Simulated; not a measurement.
**Run report: NaW4S8 (charge +1), geometry relaxation (part 1 of 2)**

- system: NaW4S8 (defect cell, 13 atoms in the cell, total charge +1)
- method: DFT PBE, scalar-relativistic, plane waves, PAW, no spin polarisation

The structure derives from a Materials Project entry. It belongs to a series of runs on one base structure; here: Na interstitial, charge +1, atoms relaxed. Figures and captions count atoms from 1; the log counts them from 0 in places.

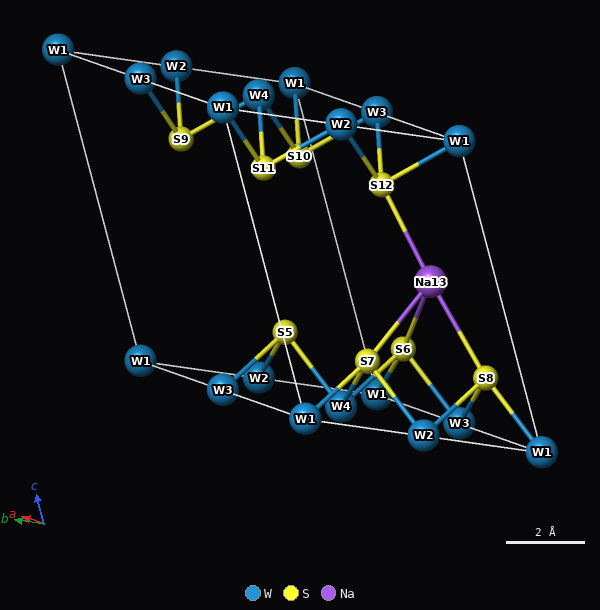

*The structure as given in the input (ball-and-stick view of the cell of the calculation, seen at an oblique angle; atoms are numbered from 1 in the order of the input). An atom can appear more than once, as a periodic image.*

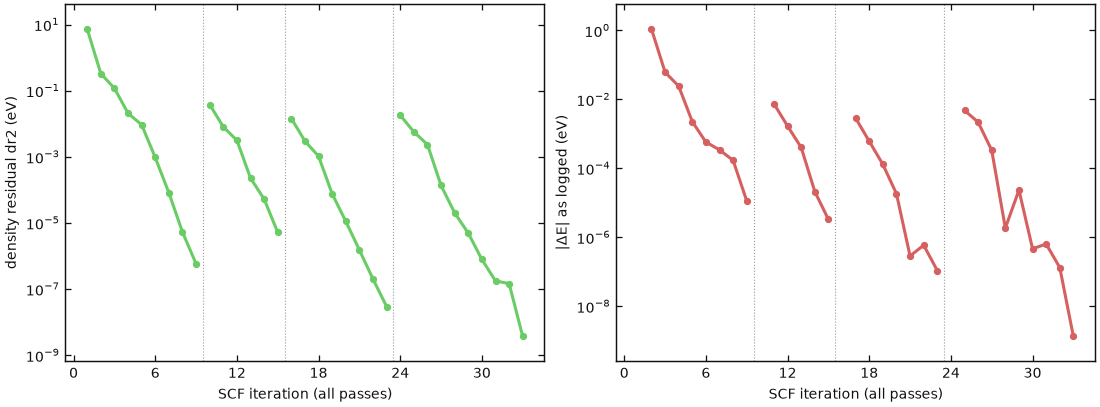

*Convergence of the self-consistent field: density residual dr2 and size of the energy change against the SCF iteration. The dotted lines part the SCF passes of the relaxation: geometry steps, rejected trials and re-solves on a re-selected basis.*

The passes take 9, 6, 8 and 10 iterations.

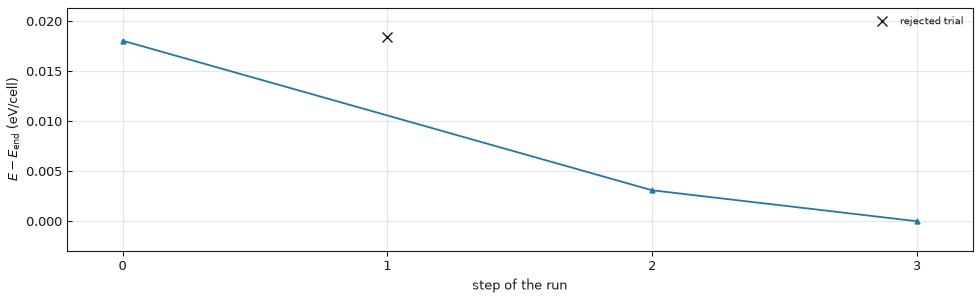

*Progress of the relaxation, step by step (the first geometry is step 0 here and step 1 in the log).*

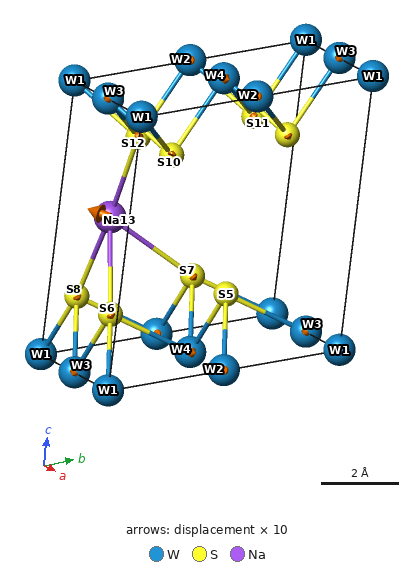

*The starting structure with the displacements as orange arrows, magnified 10 times (ball-and-stick view of the cell of the calculation, seen slightly off an axis).*

Na13 moves most: 0.069 Å. By element the largest moves are Na 0.069 Å, W 0.019 Å, S 0.017 Å. The cell doesn't change. Distances before and after: S7–Na13 2.793 → 2.857 Å, S6–Na13 2.814 → 2.859 Å, S11–Na13 2.893 → 2.852 Å, S12–Na13 2.812 → 2.845 Å. Among the angles that change: S6–Na13–S10 177.1° → 179.5°, S8–Na13–S11 109.4° → 111.7°. The energy falls by 18.1 meV per cell of the calculation in 3 geometry steps. Largest force component: 0.3 eV/Å at the start, 0.012 eV/Å at the end. The line search rejected the trial step at point 1 (counted from 0) and went back. (Atoms are counted from 1 in the order of the input.)

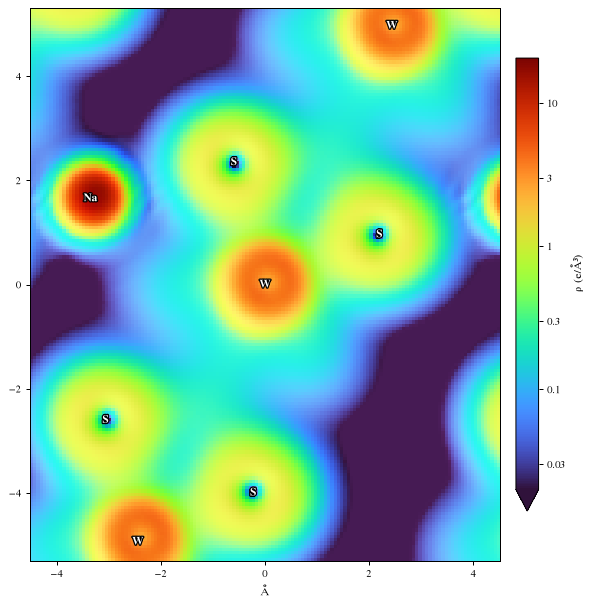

*Valence pseudo-density on the (11̄0) plane of the calculation cell.*

Atoms in the plane: W, S and Na. W–S (2.41 Å): the density is about 0.62 e/Å³ at the midpoint. Na–S (2.85 Å): ρ is about 0.13 e/Å³ halfway, with its minimum of 0.07 e/Å³ about 1.2 Å from Na. Away from the nuclei the density in this plane falls to 0.003 e/Å³ at its lowest. In a PAW calculation such maps are meaningful between the atoms, not at the nuclei.

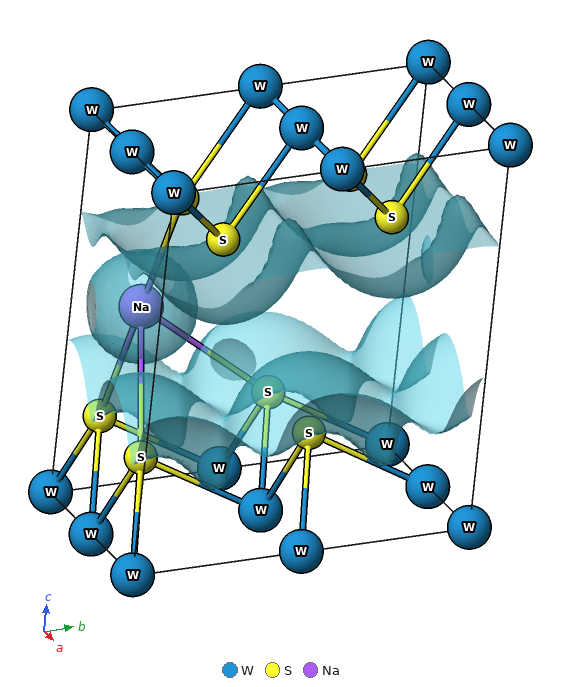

*Isosurface of the valence charge density (pseudo) at 0.1 e/Å³ (cyan), seen slightly off an axis. Sticks mark near contacts. The outline is the calculation cell.*

At this value the density is joined into sheets; it holds about 95 % of the electrons treated as valence (semicore included). It is pinched off along the Na–S (2.85 Å) contacts. On the grid the lowest density along these lines, outside the cores, is 0.62 e/Å³ (W–S, 2.41 Å) and 0.07 e/Å³ (Na–S, 2.85 Å).

The input and output of the run follow.

### Input file
```yaml
crystal:
  lattice:
    - [3.1877473235, 5.5213403259, 0.0]
    - [-3.1877473235, 5.5213403259, 0.0]
    - [0.0, 3.6808935506, 7.4744493329]
  atoms:
    - { symbol: W, position: [0.9993225508, 0.9993225508, 0.0020323476] }
    - { symbol: W, position: [0.9993225508, 0.4993225508, 0.0020323476] }
    - { symbol: W, position: [0.4993225508, 0.9993225508, 0.0020323476] }
    - { symbol: W, position: [0.4993225508, 0.4993225508, 0.0020323476] }
    - { symbol: S, position: [0.5959257293, 0.5959257293, 0.2122228121] }
    - { symbol: S, position: [0.5959257293, 0.0959257293, 0.2122228121] }
    - { symbol: S, position: [0.0959257293, 0.5959257293, 0.2122228121] }
    - { symbol: S, position: [0.0959257293, 0.0959257293, 0.2122228121] }
    - { symbol: S, position: [0.7360517199, 0.7360517199, 0.7918448403] }
    - { symbol: S, position: [0.7360517199, 0.2360517199, 0.7918448403] }
    - { symbol: S, position: [0.2360517199, 0.7360517199, 0.7918448403] }
    - { symbol: S, position: [0.2360517199, 0.2360517199, 0.7918448403] }
    - { symbol: Na, position: [0.1707310103, 0.1763201949, 0.4992156222] }
total_charge: 1
basis:
  ecutwfc: 420
  xc_grid: 2
kpoints:
  mp_grid: { grid: [3, 3, 3], shift: [0.0, 0.0, 0.0] }
hamiltonian:
  xc: pbe
scf:
  occupations: { method: gaussian, width: 0.02 }
output:
  forces: true
  stress: false
  eigenvalues: true
  write_density: true
  write_potential: true
  elf: true
  volumetric_format: npy
relax:
  adjacent_minimum: "off"
  f_tol: 0.02
  max_steps: 60
```

Command:
```bash
dft run input.yaml --threads 4 --pin off --max-ram 10240MiB --backend cpu --events-out ev --progress --plain --runs-dir out
```

### Log
```
Engine: dft, x86_64-unknown-linux-gnu
Pseudopotentials: kind: paw
Pseudopotential: W, paw, valence charge 14, recommended cutoff 420 eV (normal), W.paw
Pseudopotential: S, paw, valence charge 6, recommended cutoff 420 eV (normal), S.paw
Pseudopotential: Na, paw, valence charge 9, recommended cutoff 420 eV (normal), Na.paw
Functional definition: PBE
  parameter kappa = 0.804
  parameter beta = 0.06672455060314922
  exchange = pbe_x(kappa = kappa, mu = beta*pi^2/3)
  correlation = pbe_c(beta = beta)
Crystal: 13 atoms, lattice volume = 263.110 Å³
Basis set: ecut = 420 eV, 5185 PW (Γ), exchange–correlation on 90×90×120 points (8 copies of the dense FFT grid, shifted against one another)
Bands: 69, of which v1, the nominal top of the filled ones, is band 56 counted from 1 (55 counted from 0)
Symmetry: 1 space group operations
Space group: P1 (ITA 1), of the structure as read, at distance tolerance 6.4e-5 Å
k-points: 14 of 27 (time reversal used)
Non-local potential: W, projectors of the file, l = 0: 3, l = 1: 2, l = 2: 2, l = 3: 1
Non-local potential: S, projectors of the file, l = 0: 2, l = 1: 2, l = 2: 2
Non-local potential: Na, projectors of the file, l = 0: 3, l = 1: 2, l = 2: 1
PAW form: soft (Blöchl's): semilocal exchange-correlation on the pseudo side does not see the compensation charge
PAW one-centre angular grid: W, 590 points (default); XC on 64 Gauss nodes
PAW one-centre angular grid: S, 110 points (default); XC on 64 Gauss nodes
PAW one-centre angular grid: Na, 110 points (default); XC on 64 Gauss nodes
Initial density: superposition of atomic densities (neutral atoms scaled as one to the charged cell's electrons: chi_scale 0, normalization atom), corrected by the library's trained network
Initial wavefunctions: pseudopotential atomic-orbital guess
Functional: x = pbe(κ = 0.804, μ = 0.2195149727645171), c = pbe(β = 0.06672455060314922)
SCF iter   1: F=—  HF=-50264.201084 eV  |F-HF|=—  |Δ(HF+E_count)|=         —  Δρ=2.76e-2  dr2=7.33e0  ethr=1.77e-3  ⟨swp⟩=8.1  Hψ=4334  notcnv=0
preconditioner: auto → Resta (q_TF=auto, 2.366 Å⁻¹)  ε∞=6.8  [insulator: Δε(μ)=1.416 eV  Ē_g=8.090 eV  σ=0.020 eV  W_gap=1.00  n_scr=64 (ndim 8)  ℏωp=19.4 eV  f_vac=0.150  D(μ)=0.00/eV (n_scr^D=0)  ε∞_Penn≈6.8]
SCF iter   2: F=—  HF=-50263.103439 eV  |F-HF|=—  |Δ(HF+E_count)|=    1.10e0  Δρ=8.93e-3  dr2=3.30e-1  ethr=1.77e-3  ⟨swp⟩=3.2  Hψ=1785  notcnv=0  defer=87
SCF iter   3: F=—  HF=-50263.042008 eV  |F-HF|=—  |Δ(HF+E_count)|=   6.14e-2  Δρ=3.67e-3  dr2=1.18e-1  ethr=2.95e-4  ⟨swp⟩=2.0  Hψ=1316  notcnv=0  defer=87
SCF iter   4: F=—  HF=-50263.017807 eV  |F-HF|=—  |Δ(HF+E_count)|=   2.42e-2  Δρ=1.39e-3  dr2=2.08e-2  ethr=1.06e-4  ⟨swp⟩=2.0  Hψ=1336  notcnv=0  defer=87
SCF iter   5: F=—  HF=-50263.015559 eV  |F-HF|=—  |Δ(HF+E_count)|=   2.25e-3  Δρ=1.06e-3  dr2=9.32e-3  ethr=1.85e-5  ⟨swp⟩=2.0  Hψ=1702  notcnv=0  defer=87
SCF iter   6: F=—  HF=-50263.014983 eV  |F-HF|=—  |Δ(HF+E_count)|=   5.76e-4  Δρ=3.85e-4  dr2=9.55e-4  ethr=8.33e-6  ⟨swp⟩=2.0  Hψ=1275  notcnv=0  defer=87
SCF iter   7: F=—  HF=-50263.015326 eV  |F-HF|=—  |Δ(HF+E_count)|=   3.43e-4  Δρ=1.44e-4  dr2=8.19e-5  ethr=8.52e-7  ⟨swp⟩=2.0  Hψ=1425  notcnv=0  defer=87
SCF iter   8: F=—  HF=-50263.015495 eV  |F-HF|=—  |Δ(HF+E_count)|=   1.69e-4  Δρ=3.68e-5  dr2=5.30e-6  ethr=8.93e-9  ⟨swp⟩=17.6  Hψ=9678  notcnv=0
SCF iter   9: F=-50263.015508 eV  HF=-50263.015507 eV  |F-HF|=1.27e-6  |Δ(HF+E_count)|=   1.13e-5  Δρ=1.16e-5  dr2=5.83e-7  ethr=4.73e-9  ⟨swp⟩=11.0  Hψ=8307  notcnv=0
SCF 1 converged in 9 iterations: F = -50263.015508 eV  dr2 = 5.83e-7
  greatest PAW one-centre occupation: 1.000 electrons in one spin orbital (limit 2), on the W atom at site 2 (counted from 0), in its partial waves of l = 0
relax step   1: F+E_penalty+E_count = -50263.01550799 eV  Δ(F+E_penalty+E_count) = +0.000e0 eV  max|allowed force component| = 2.989e-1 eV/Å  Δτ_max = 0.0000 Å  (9 SCF iters, dr2 threshold 1.00e-5 eV, accepted)
Initial density: handed on by an earlier stage of this run
Initial wavefunctions: those handed on with the density
iter 1 solved again at ethr=3.47e-5 eV; its pass at ethr=3.10e-3 eV (dr2=3.89e-2 eV) is discarded
SCF iter   1: F=—  HF=-50263.024678 eV  |F-HF|=—  |Δ(HF+E_count)|=         —  Δρ=3.59e-3  dr2=3.80e-2  ethr=3.47e-5  ⟨swp⟩=2.0  Hψ=3206  notcnv=0  defer=87
preconditioner: auto → Resta (q_TF=auto, 2.366 Å⁻¹)  ε∞=6.4  [insulator: Δε(μ)=1.649 eV  Ē_g=8.365 eV  σ=0.020 eV  W_gap=1.00  n_scr=64 (ndim 8)  ℏωp=19.4 eV  f_vac=0.160  D(μ)=0.00/eV (n_scr^D=0)  ε∞_Penn≈6.4]
SCF iter   2: F=—  HF=-50263.017252 eV  |F-HF|=—  |Δ(HF+E_count)|=   7.43e-3  Δρ=1.88e-3  dr2=8.05e-3  ethr=3.39e-5  ⟨swp⟩=2.1  Hψ=1262  notcnv=0  defer=87
SCF iter   3: F=—  HF=-50263.015568 eV  |F-HF|=—  |Δ(HF+E_count)|=   1.68e-3  Δρ=7.07e-4  dr2=3.15e-3  ethr=7.19e-6  ⟨swp⟩=2.0  Hψ=1511  notcnv=0  defer=87
SCF iter   4: F=—  HF=-50263.015166 eV  |F-HF|=—  |Δ(HF+E_count)|=   4.02e-4  Δρ=2.26e-4  dr2=2.27e-4  ethr=2.81e-6  ⟨swp⟩=2.0  Hψ=1270  notcnv=0  defer=87
SCF iter   5: F=—  HF=-50263.015145 eV  |F-HF|=—  |Δ(HF+E_count)|=   2.12e-5  Δρ=9.67e-5  dr2=5.28e-5  ethr=2.03e-7  ⟨swp⟩=2.0  Hψ=1485  notcnv=0  defer=87
SCF iter   6: F=-50263.015143 eV  HF=-50263.015142 eV  |F-HF|=1.01e-6  |Δ(HF+E_count)|=   3.29e-6  Δρ=3.53e-5  dr2=5.20e-6  ethr=4.98e-9  ⟨swp⟩=17.9  Hψ=9317  notcnv=0
SCF 2 converged in 6 iterations: F = -50263.015143 eV  dr2 = 5.20e-6
  greatest PAW one-centre occupation: 1.000 electrons in one spin orbital (limit 2), on the W atom at site 3 (counted from 0), in its partial waves of l = 0
relax step   2: F+E_penalty+E_count = -50263.01514288 eV  Δ(F+E_penalty+E_count) = +3.651e-4 eV  max|allowed force component| = 3.455e-1 eV/Å  Δτ_max = 0.0341 Å  (6 SCF iters, dr2 threshold 5.58e-6 eV, rejected (line search))
SCF iter   1: F=—  HF=-50263.034040 eV  |F-HF|=—  |Δ(HF+E_count)|=         —  Δρ=2.32e-3  dr2=1.44e-2  ethr=1.52e-4  ⟨swp⟩=3.0  Hψ=1928  notcnv=0  defer=87
preconditioner: auto → Resta (q_TF=auto, 2.366 Å⁻¹)  ε∞=6.4  [insulator: Δε(μ)=1.724 eV  Ē_g=8.359 eV  σ=0.020 eV  W_gap=1.00  n_scr=64 (ndim 8)  ℏωp=19.4 eV  f_vac=0.159  D(μ)=0.00/eV (n_scr^D=0)  ε∞_Penn≈6.4]
SCF iter   2: F=—  HF=-50263.031189 eV  |F-HF|=—  |Δ(HF+E_count)|=   2.85e-3  Δρ=1.21e-3  dr2=2.99e-3  ethr=1.29e-5  ⟨swp⟩=2.2  Hψ=1434  notcnv=0  defer=87
SCF iter   3: F=—  HF=-50263.030580 eV  |F-HF|=—  |Δ(HF+E_count)|=   6.09e-4  Δρ=4.03e-4  dr2=1.04e-3  ethr=2.67e-6  ⟨swp⟩=2.0  Hψ=1425  notcnv=0  defer=87
SCF iter   4: F=—  HF=-50263.030450 eV  |F-HF|=—  |Δ(HF+E_count)|=   1.30e-4  Δρ=1.37e-4  dr2=7.56e-5  ethr=9.25e-7  ⟨swp⟩=2.0  Hψ=1269  notcnv=0  defer=87
SCF iter   5: F=—  HF=-50263.030468 eV  |F-HF|=—  |Δ(HF+E_count)|=   1.83e-5  Δρ=4.78e-5  dr2=1.12e-5  ethr=6.75e-8  ⟨swp⟩=2.0  Hψ=1230  notcnv=0  defer=87
SCF iter   6: F=—  HF=-50263.030468 eV  |F-HF|=—  |Δ(HF+E_count)|=   2.85e-7  Δρ=2.03e-5  dr2=1.52e-6  ethr=1.00e-8  ⟨swp⟩=2.0  Hψ=1278  notcnv=0  defer=87
SCF iter   7: F=—  HF=-50263.030469 eV  |F-HF|=—  |Δ(HF+E_count)|=   5.89e-7  Δρ=5.87e-6  dr2=2.01e-7  ethr=1.36e-9  ⟨swp⟩=2.0  Hψ=1388  notcnv=0  defer=87
SCF iter   8: F=-50263.030469 eV  HF=-50263.030469 eV  |F-HF|=2.00e-9  |Δ(HF+E_count)|=   1.08e-7  Δρ=2.12e-6  dr2=2.97e-8  ethr=8.93e-11  ⟨swp⟩=16.2  Hψ=7337  notcnv=0
SCF 3 converged in 8 iterations: F = -50263.030469 eV  dr2 = 2.97e-8
relax step   3: F+E_penalty+E_count = -50263.03046875 eV  Δ(F+E_penalty+E_count) = -1.496e-2 eV  max|allowed force component| = 6.388e-2 eV/Å  Δτ_max = 0.0166 Å  (8 SCF iters, accepted)
```

The PBE relaxation behind this (13 atoms in its input) took 59 s on 4 threads of Intel Xeon at 2.5 GHz (Skylake/Cascade Lake), with a peak memory of 0.86 GiB. The host was shared, and the program was a development build.
